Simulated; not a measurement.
# The self-interstitial H_i (6-fold void) in MgH2 (Pbcn) at charge −1

Aim: the structure, spin and electronic states of H_i (6-fold void) in MgH2 (Pbcn) with charge −1. The model is a cell of 96 host atoms with 1 H put in.

Program: an electronic-structure code. Level of theory: plane-wave PAW DFT, PBEsol; relaxation and single points of a defect supercell at fixed charge in a uniform background. Results are calculated unless marked as measured.

### Step 1. The structure

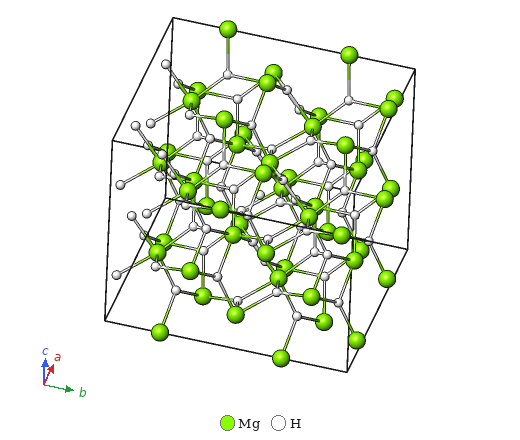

The starting structure, seen from a free direction (magnesium green, hydrogen white). Some periodic images of atoms are drawn too.

The cell holds 97 atoms: 32 Mg and 65 H. Cell: a = 8.952 Å, b = 10.787 Å, c = 9.789 Å, α = 90.0°, β = 90.0°, γ = 90.0°. It derives from MgH2 (space group Pbcn). Nearest the centre at fractional (0.000, 0.437, 0.375): H97 at 0.00 Å, H81 at 1.93 Å, H36 at 1.93 Å, H55 at 1.96 Å, H6 at 1.96 Å, H53 at 2.02 Å, H20 at 2.02 Å, Mg1 at 2.25 Å. The cell carries charge −1.

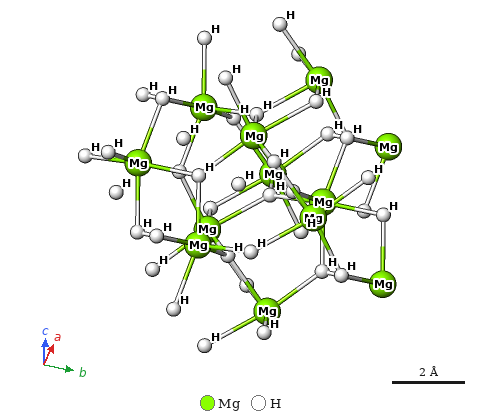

The atoms within 5 Å of the centre. Bonds to atoms that aren't drawn are left out.

Screening for the image-charge correction: ε∞ = (4.23, 4.33, 4.34), ε0 = (11.82, 11.40, 11.83), from a response run on this crystal (DFPT, PBEsol) at that run's own cell.

The cell's shortest repeat is 9.0 Å.

### Step 2. Relaxing the atoms, PBEsol

Random displacements of about 0.05 Å break the site symmetry at the start, so that the relaxation can reach a distorted minimum if there is one. Forces are taken at one point at (¼, ¼, ¼). The cell holds 1 electron more than the neutral one, with a uniform background that keeps it neutral on the whole.

File qm1.relax/input.yaml:

```yaml
crystal:
  lattice:
    - [4.47603151, 0.0, 0.0]
    - [0.0, 5.39366888, 0.0]
    - [0.0, 0.0, 4.89464524]
  atoms:
    - { symbol: Mg, position: [0.5, 0.83046813, 0.75] }
    - { symbol: Mg, position: [0.0, 0.66953187, 0.25] }
    - { symbol: Mg, position: [0.5, 0.16953187, 0.25] }
    - { symbol: Mg, position: [0.0, 0.33046813, 0.75] }
    - { symbol: H, position: [0.72999586, 0.8939272, 0.42110026] }
    - { symbol: H, position: [0.22999586, 0.6060728, 0.57889974] }
    - { symbol: H, position: [0.77000414, 0.6060728, 0.92110026] }
    - { symbol: H, position: [0.27000414, 0.8939272, 0.07889974] }
    - { symbol: H, position: [0.72999586, 0.1060728, 0.92110026] }
    - { symbol: H, position: [0.22999586, 0.3939272, 0.07889974] }
    - { symbol: H, position: [0.77000414, 0.3939272, 0.42110026] }
    - { symbol: H, position: [0.27000414, 0.1060728, 0.57889974] }
  supercell: [2, 2, 2]
  defects: [{ interstitial: { symbol: H, position: [0.0, 0.43716, 0.375] } }]
total_charge: -1
basis:
  ecutwfc: 420
  xc_grid: 2
hamiltonian:
  xc: pbesol
kpoints:
  mp_grid: { grid: [1, 1, 1], shift: [0.25, 0.25, 0.25] }
scf:
  occupations: { method: fixed }
  max_iter: 100
output:
  forces: true
  charged_corrections: { epsilon: [4.23, 4.33, 4.34], static_epsilon: [11.82, 11.4, 11.83] }
relax:
  f_tol: 0.02
  max_steps: 80
  random_displacement: { amplitude: 0.05, seed: 9060 }
checkpoint:
  write: "../qm1.relax.run"
  compress: false
  write_wavefunctions: true
  write_every: 100000
```

The run is started by

```console
$ dft run input.yaml --threads 4 --pin off --max-ram 7536MiB --backend cpu --events-out ev --progress --plain --runs-dir out
```

Numbers of over 12 decimals in the logs are rounded to 6 here.

Output:

```text
[... repeated set-up lines and file paths are left out, and long positions are rounded to six places ...]
Engine: dft, aarch64-unknown-linux-gnu
Pseudopotentials: kind: paw
Pseudopotential: Mg, paw, valence charge 10, recommended cutoff 420 eV (normal), Mg.paw
Pseudopotential: H, paw, valence charge 1, recommended cutoff 420 eV (normal), H.paw
Functional definition: PBEsol
  exchange = pbesol_x
  correlation = pbesol_c
Crystal: 97 atoms, lattice volume = 945.341 Å³
Basis set: ecut = 420 eV, 18469 PW (Γ), exchange–correlation on 120×150×144 points (8 copies of the dense FFT grid, shifted against one another)
Bands: 290, of which v1, the nominal top of the filled ones, is band 193 counted from 1 (192 counted from 0)
Symmetry: 1 space group operations
k-points: 1
Non-local potential: Mg, projectors of the file, l = 0: 3, l = 1: 2, l = 2: 1
Non-local potential: H, projectors of the file, l = 0: 2, l = 1: 1
PAW form: soft (Blöchl's): semilocal exchange-correlation on the pseudo side does not see the compensation charge
PAW frozen core: Mg, regenerated for the run's functional, and the local potential with it (the file was generated under x = pbe(κ = 0.804, μ = 0.219515), c = pbe(β = 0.066725))
PAW one-centre angular grid: Mg, 110 points (default); XC on 64 Gauss nodes
PAW one-centre angular grid: H, 110 points (default); XC on 64 Gauss nodes
Initial density: superposition of atomic densities (neutral atoms scaled as one to the charged cell's electrons: chi_scale 0, normalization atom), corrected by the library's trained network
Initial wavefunctions: pseudopotential atomic-orbital guess
Functional: x = pbesol(κ = 0.804, μ = 0.123457), c = pbesol(β = 0.046)
SCF iter   1: F=—  HF=-62213.520817 eV  |F-HF|=—  |Δ(HF+E_count)|=         —  Δρ=1.28e-2  dr2=2.14e0  ethr=1.77e-3  ⟨swp⟩=5.0  Hψ=810  notcnv=0  defer=95
preconditioner: auto → Resta (q_TF=auto, 2.350 Å⁻¹)  ε∞=2.6  [insulator: Δε(μ)=1.994 eV  Ē_g=10.892 eV  n_scr=208 (ndim 8)  ℏωp=13.8 eV  f_vac=0.000  ε∞_Penn≈2.6]
SCF iter   2: F=—  HF=-62212.868575 eV  |F-HF|=—  |Δ(HF+E_count)|=   6.52e-1  Δρ=5.28e-3  dr2=2.55e-1  ethr=5.54e-4  ⟨swp⟩=3.0  Hψ=303  notcnv=0  defer=95
SCF iter   3: F=—  HF=-62212.799813 eV  |F-HF|=—  |Δ(HF+E_count)|=   6.88e-2  Δρ=1.52e-3  dr2=2.23e-2  ethr=6.59e-5  ⟨swp⟩=3.0  Hψ=455  notcnv=0  defer=95
SCF iter   4: F=—  HF=-62212.796884 eV  |F-HF|=—  |Δ(HF+E_count)|=   2.93e-3  Δρ=2.02e-4  dr2=1.05e-3  ethr=5.78e-6  ⟨swp⟩=2.0  Hψ=255  notcnv=0  defer=95
SCF iter   5: F=—  HF=-62212.796741 eV  |F-HF|=—  |Δ(HF+E_count)|=   1.43e-4  Δρ=9.58e-5  dr2=2.19e-4  ethr=2.72e-7  ⟨swp⟩=3.0  Hψ=280  notcnv=0  defer=95
SCF iter   6: F=-62212.796692 eV  HF=-62212.796697 eV  |F-HF|=5.27e-6  |Δ(HF+E_count)|=   4.42e-5  Δρ=2.20e-5  dr2=6.45e-6  ethr=2.59e-9  ⟨swp⟩=4.0  Hψ=840  notcnv=0
SCF 1 converged in 6 iterations: F = -62212.796692 eV  dr2 = 6.45e-6
  greatest PAW one-centre occupation: 1.000 electrons in one spin orbital (limit 2), on the Mg atom at site 15 (counted from 0), in its partial waves of l = 0
relax step   1: F+E_penalty+E_count = -62212.79669155 eV  Δ(F+E_penalty+E_count) = +0.000e0 eV  max|allowed force component| = 9.957e-1 eV/Å  Δτ_max = 0.0000 Å  (6 SCF iters, dr2 threshold 1.00e-5 eV, accepted)
[... the SCF cycles and remarks between the steps are left out from here to the last step ...]
relax step   2: F+E_penalty+E_count = -62214.01986585 eV  Δ(F+E_penalty+E_count) = -1.223e0 eV  max|allowed force component| = 3.778e-1 eV/Å  Δτ_max = 0.1949 Å  (5 SCF iters, dr2 threshold 6.20e-5 eV, accepted)
relax step   3: F+E_penalty+E_count = -62214.35893395 eV  Δ(F+E_penalty+E_count) = -3.391e-1 eV  max|allowed force component| = 2.857e-1 eV/Å  Δτ_max = 0.1954 Å  (5 SCF iters, dr2 threshold 8.92e-6 eV, accepted)
relax step   4: F+E_penalty+E_count = -62214.44344744 eV  Δ(F+E_penalty+E_count) = -8.451e-2 eV  max|allowed force component| = 5.343e-2 eV/Å  Δτ_max = 0.2000 Å  (5 SCF iters, dr2 threshold 1.18e-5 eV, accepted)
relax step   5: F+E_penalty+E_count = -62214.46653665 eV  Δ(F+E_penalty+E_count) = -2.309e-2 eV  max|allowed force component| = 9.672e-2 eV/Å  Δτ_max = 0.2000 Å  (6 SCF iters, accepted)
relax step   6: F+E_penalty+E_count = -62214.53498691 eV  Δ(F+E_penalty+E_count) = -6.845e-2 eV  max|allowed force component| = 8.422e-2 eV/Å  Δτ_max = 0.2000 Å  (5 SCF iters, dr2 threshold 5.85e-7 eV, accepted)
relax step   7: F+E_penalty+E_count = -62214.57873705 eV  Δ(F+E_penalty+E_count) = -4.375e-2 eV  max|allowed force component| = 8.874e-2 eV/Å  Δτ_max = 0.1955 Å  (5 SCF iters, dr2 threshold 5.38e-6 eV, accepted)
relax step   8: F+E_penalty+E_count = -62214.59131979 eV  Δ(F+E_penalty+E_count) = -1.258e-2 eV  max|allowed force component| = 2.896e-2 eV/Å  Δτ_max = 0.1106 Å  (5 SCF iters, dr2 threshold 5.97e-6 eV, accepted)
relax step   9: F+E_penalty+E_count = -62214.60035865 eV  Δ(F+E_penalty+E_count) = -9.039e-3 eV  max|allowed force component| = 2.723e-2 eV/Å  Δτ_max = 0.2000 Å  (6 SCF iters, accepted)
relax step  10: F+E_penalty+E_count = -62214.60585360 eV  Δ(F+E_penalty+E_count) = -5.495e-3 eV  max|allowed force component| = 3.008e-2 eV/Å  Δτ_max = 0.0753 Å  (5 SCF iters, accepted)
relax step  11: F+E_penalty+E_count = -62214.62374754 eV  Δ(F+E_penalty+E_count) = -1.789e-2 eV  max|allowed force component| = 7.157e-2 eV/Å  Δτ_max = 0.1973 Å  (5 SCF iters, dr2 threshold 8.00e-7 eV, accepted)
relax step  12: F+E_penalty+E_count = -62214.64448940 eV  Δ(F+E_penalty+E_count) = -2.074e-2 eV  max|allowed force component| = 7.153e-2 eV/Å  Δτ_max = 0.1946 Å  (5 SCF iters, dr2 threshold 5.12e-6 eV, accepted)
relax step  13: F+E_penalty+E_count = -62214.65408932 eV  Δ(F+E_penalty+E_count) = -9.600e-3 eV  max|allowed force component| = 1.700e-1 eV/Å  Δτ_max = 0.1950 Å  (5 SCF iters, dr2 threshold 5.11e-6 eV, accepted)
relax step  14: F+E_penalty+E_count = -62214.67024754 eV  Δ(F+E_penalty+E_count) = -1.616e-2 eV  max|allowed force component| = 1.999e-2 eV/Å  Δτ_max = 0.0606 Å  (4 SCF iters, dr2 threshold 2.89e-5 eV, accepted)
iter 1 solved again at ethr=7.68e-10 eV; its pass at ethr=3.10e-3 eV (dr2=2.96e-6 eV) is discarded
SCF iter   1: F=—  HF=-62214.670120 eV  |F-HF|=—  |Δ(HF+E_count)|=         —  Δρ=1.84e-5  dr2=2.97e-6  ethr=7.68e-10  ⟨swp⟩=1.0  Hψ=657  notcnv=0  defer=92
SCF iter   2: F=—  HF=-62214.670247 eV  |F-HF|=—  |Δ(HF+E_count)|=   1.27e-4  Δρ=1.09e-5  dr2=1.08e-6  ethr=7.68e-10  ⟨swp⟩=2.0  Hψ=320  notcnv=0  defer=92
SCF iter   3: F=-62214.670248 eV  HF=-62214.670248 eV  |F-HF|=6.14e-9  |Δ(HF+E_count)|=   4.52e-7  Δρ=1.37e-6  dr2=1.97e-8  ethr=2.59e-11  ⟨swp⟩=3.0  Hψ=758  notcnv=0
SCF 15 converged in 3 iterations: F = -62214.670248 eV  dr2 = 1.97e-8
relax step  15: F+E_penalty+E_count = -62214.67024789 eV  Δ(F+E_penalty+E_count) = -3.545e-7 eV  max|allowed force component| = 1.982e-2 eV/Å  Δτ_max = 0.0000 Å  (3 SCF iters, accepted)
NSCF: frozen V_eff on 1 k-points
the band table was solved once a step of the walk had ended and its energy, with any forces and stress, was formed, with the checks that follow a solve (1301 applications of the Hamiltonian). They found nothing against the state; [...]
SCF converged after 3 iterations
Free energy (F): -62214.670248 eV
Harris-Foulkes:  -62214.670248 eV  (|F-HF|=6.14e-9)
Internal energy: -62214.670248 eV  (E = F + TS)
E sigma→0 (E₀):  -62214.670248 eV
Fermi energy:    3.218018 eV
--- Per-component energies (eV) ---
  E_band       = -11868.388863
  E_kinetic    = 3333.208144
  E_local      = -54499.285909  (includes V_loc(G=0)·N_el)
  E_nonlocal   = 3156.747605
  E_hartree    = 19495.516483
  E_xc         = -1513.114419
  E_vxc        = -1966.840263  (∫ρ·V_xc dr)
  E_paw        = -9023.379383  (= ΣΔE_a)
  E_vpaw       = -883.171430  (= ΣTr[D̂ρ^β])
  E_aug_tail   = -0.080111  (compensation charges beyond the density's cutoff)
  E_ewald      = -23166.166250
  E_core_change = 1.883593  (= ΣΔE_core)
  E_smearing   = -0.000000  (= −TS)
  E_closure    = -0.000000  (closes the sum)
  E_deformation_potential = -10.380796  (in the stress; not in F)
  Σ components = -62214.670248   (vs F -62214.670248, Δ=0.00e0)
--- Forces (eV/Å), atoms counted from 1 ---
  atom   1  Mg     0.00359202    -0.00838789    -0.01388178
  atom   2  Mg     0.00437761     0.00300170     0.00329239
  [... 3 atoms left out ...]
  atom   6  H     -0.00093913     0.00038759     0.00381996
  [... 13 atoms left out ...]
  atom  20  H      0.00501773    -0.00733779     0.00693341
  [... 7 atoms left out ...]
  atom  28  Mg     0.01333304    -0.01141458    -0.00025995
  [... 7 atoms left out ...]
  atom  36  H      0.00320246    -0.00241916    -0.00781217
  [... 12 atoms left out ...]
  atom  49  Mg    -0.00871869     0.00017981    -0.00355706
  [... 3 atoms left out ...]
  atom  53  H     -0.00163789     0.00175525     0.00322882
  [... 1 atom left out ...]
  atom  55  H      0.00374027     0.00049610     0.00287217
  [... 25 atoms left out ...]
  atom  81  H     -0.00012239    -0.00550224     0.00154224
  [... 15 atoms left out ...]
  atom  97  H     -0.00094312     0.00663604    -0.00440266
  max |Σ_I F_I| component: 6.53e-5 eV/Å
--- Charged-cell corrections in eV (Makov–Payne, q = -1.000 e, ε = [11.820, 11.400, 11.830]) ---
  F (periodic)     = -62214.670248  (uncorrected; the corrections below are reported, never added to it)
  E_corr1          = +0.176251  (monopole, q²α_M/2ε̄L, of the cell on which ε is isotropic)
  F Makov-Payne    = -62214.493997  (F + E_corr1; no measured alignment; for a localised charge, not one spread in a band: unchecked)
  no potential alignment in this run, which stands beside a crystal: run the host's input off dft write-host-input, and read the two finished runs by dft place-levels (neither reads a slab, a wire or a sheet, whose cell leaves a vacuum)
--- Band table (eV) ---
  k-point 0: bands = ["-71.2064", "-71.1872", "-71.1788", "-71.1543", [... 282 left out ...] "13.2217", "13.3764", "13.4317", "13.4961"]
--- Relaxed structure (15 steps of the walk, 15 accepted, 0 SCFs on fresh bases) ---
  F+E_penalty+E_count = -62214.67024789 eV   max|allowed force component| = 1.982e-2 eV/Å
  atoms:
    - { symbol: Mg, position: [0.239040, 0.415784, 0.381173] }
    - { symbol: Mg, position: [-0.001238, 0.335916, 0.120986] }
    [... 3 atoms left out ...]
    - { symbol: H, position: [0.112574, 0.302858, 0.285983] }
    [... 13 atoms left out ...]
    - { symbol: H, position: [0.246788, 0.390254, 0.610354] }
    [... 7 atoms left out ...]
    - { symbol: Mg, position: [0.002828, 0.653083, 0.381002] }
    [... 7 atoms left out ...]
    - { symbol: H, position: [0.130850, 0.552419, 0.276166] }
    [... 12 atoms left out ...]
    - { symbol: Mg, position: [0.744265, 0.413360, 0.376942] }
    [... 3 atoms left out ...]
    - { symbol: H, position: [0.861521, 0.444823, 0.211024] }
    [... 1 atom left out ...]
    - { symbol: H, position: [0.882953, 0.303752, 0.462785] }
    [... 25 atoms left out ...]
    - { symbol: H, position: [0.835307, 0.564966, 0.448885] }
    [... 15 atoms left out ...]
    - { symbol: H, position: [0.074689, 0.486582, 0.493707] }
```

Run time: 2.2 min. Hardware: 4 threads of Arm Neoverse V1, shared host; peak memory 1.7 GiB.

Relaxation path:

| step | energy less that of the first step (eV) | largest force component (eV/Å) |
| --- | --- | --- |
| 1 | 0.0000 | 0.9957 |
| 2 | -1.2232 | 0.3778 |
| 3 | -1.5622 | 0.2857 |
| 4 | -1.6468 | 0.0534 |
| 5 | -1.6698 | 0.0967 |
| 6 | -1.7383 | 0.0842 |
| 7 | -1.7820 | 0.0887 |
| 8 | -1.7946 | 0.0290 |
| 9 | -1.8037 | 0.0272 |
| 10 | -1.8092 | 0.0301 |
| 11 | -1.8271 | 0.0716 |
| 12 | -1.8478 | 0.0715 |
| 13 | -1.8574 | 0.1700 |
| 14 | -1.8736 | 0.0200 |
| 15 | -1.8736 | 0.0198 |

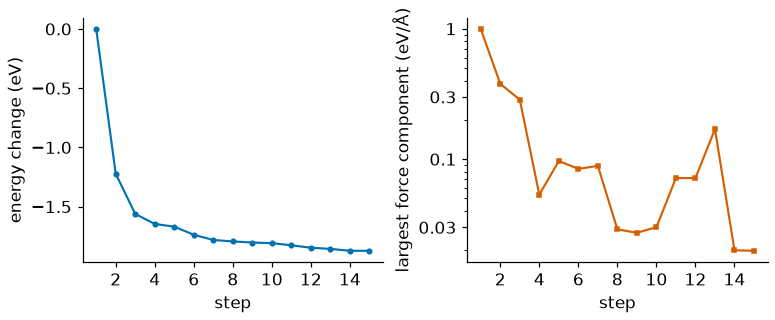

Energy and largest force along the relaxation.

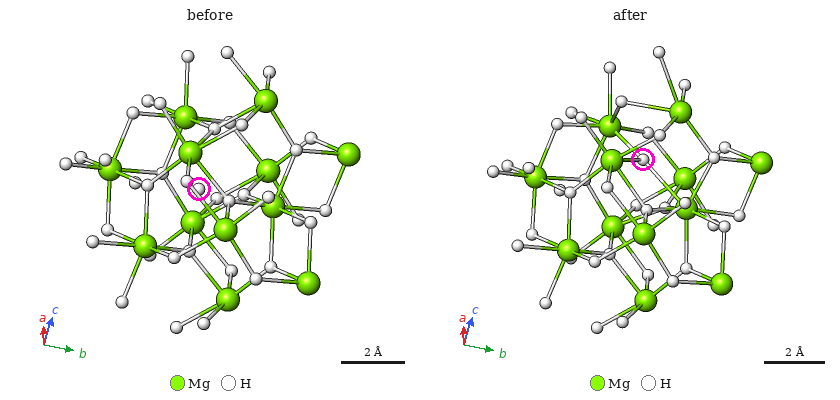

Before and after: the atoms that start within 5 Å of the centre. H97, which moves most, is ringed if it is among them. Bonds to atoms that aren't drawn are left out.

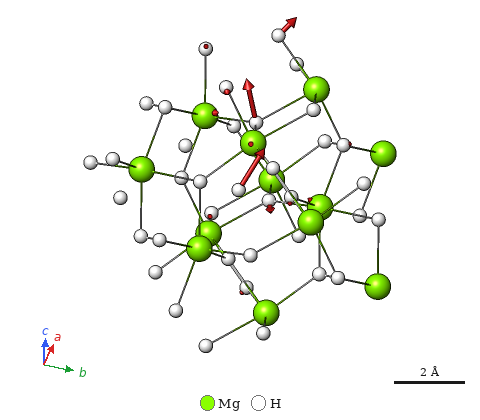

Displacements in the relaxation from the typed sites near the centre, scaled, the mean shift taken out; the longest in the cell stands for 1.44 Å. Bonds to atoms that aren't drawn are left out.

The atoms that moved most (Å, from the sites as typed, ahead of the random displacement, the mean shift of all atoms taken out):

| atom | dx | dy | dz | length |
| --- | --- | --- | --- | --- |
| H97 | 0.668 | 0.532 | 1.163 | 1.443 |
| H20 | 1.000 | -0.613 | 0.695 | 1.364 |
| H17 | 0.405 | 0.350 | 0.382 | 0.657 |
| H81 | -0.267 | 0.127 | -0.113 | 0.316 |
| Mg62 | -0.242 | 0.113 | -0.033 | 0.269 |
| Mg14 | 0.183 | 0.129 | -0.043 | 0.227 |
| H7 | 0.061 | 0.012 | -0.188 | 0.198 |
| H96 | 0.159 | 0.096 | 0.043 | 0.191 |

The largest force component ends at 0.0198 eV/Å, within the tolerance of 0.02 eV/Å. The energy fell by 1.87 eV, counted from the randomly displaced start.

Neighbours of H97 at the end:

| atom | distance (Å) |
| --- | --- |
| Mg1 | 1.990 |
| Mg14 | 2.012 |
| H20 | 2.181 |
| Mg28 | 2.204 |
| Mg39 | 2.220 |
| H36 | 2.300 |
| H81 | 2.345 |
| H46 | 2.430 |

[end of part 1 of 2]

[Logs are printed without paths, hosts, clocks, repeated set-up lines and the standing remarks that a program may print on its own settings, such as how far it seeks lower states.]

[Hosts, paths, dates, database ids (printed as entryN), source tags and the programs' standing remarks are cut or masked in the printed files.]

[A defect's name tells the site on which it was built; relaxed atoms can leave that site.]

[For some hosts the program warned that the k-mesh of the response run may be too coarse for force constants and the static dielectric constant; such warnings are not shown here.]
